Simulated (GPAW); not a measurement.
# The band structure of BaO

BaO (space group P6₃/mmc, No. 194), with a = 3.819 Å and c = 6.654 Å. The bands below were calculated in GPAW with the LDA functional (a plane-wave cutoff of 600 eV). Dots are the computed points. Zero is the top of the valence band.

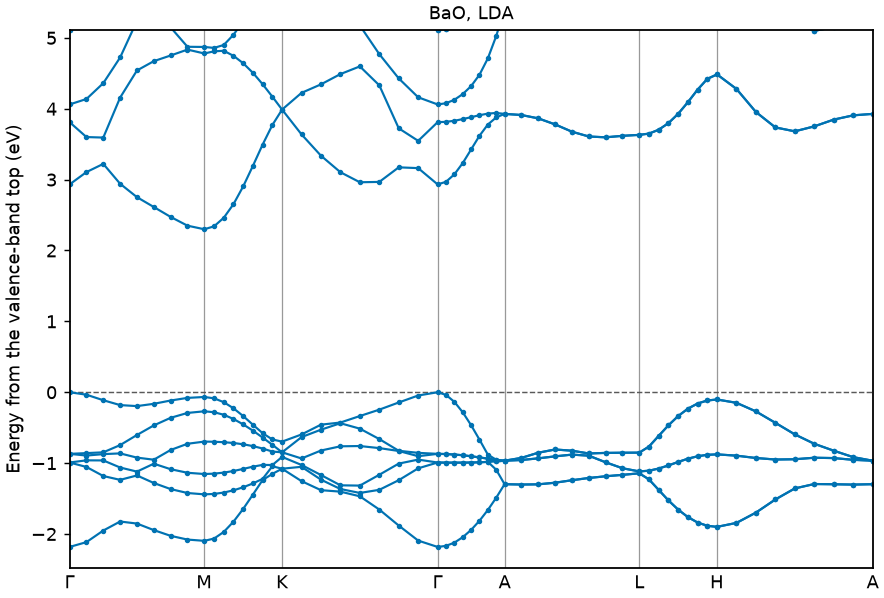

## Exercises

1. Where on the path is the highest filled state?
2. Where is the bottom of the conduction band?
3. Is the gap on this path direct, and how large is it?

## Answers

1. At Γ.
2. At M.
3. Indirect, 2.30 eV; the smallest vertical gap is 2.37 eV.

LDA as a rule gives too small a gap, so the measured one is probably larger. Spin–orbit coupling isn't included. This is not the usual form of BaO, which has the space group Fm3̄m.

Measured cost of this study's runs, whether or not they are used above (GPAW, LDA, BaO, 4 atoms, cutoff 600 eV), all on 4 MPI ranks of Intel Xeon 6975P-C (Granite Rapids), shared host:

| run | k-mesh | wall time |
| --- | --- | --- |
| SCF | 6×6×4 | 8.1 s |
| bands | – | 18 s |

Each time is that of one step. Some steps read the files of earlier runs, which need not all be listed here.
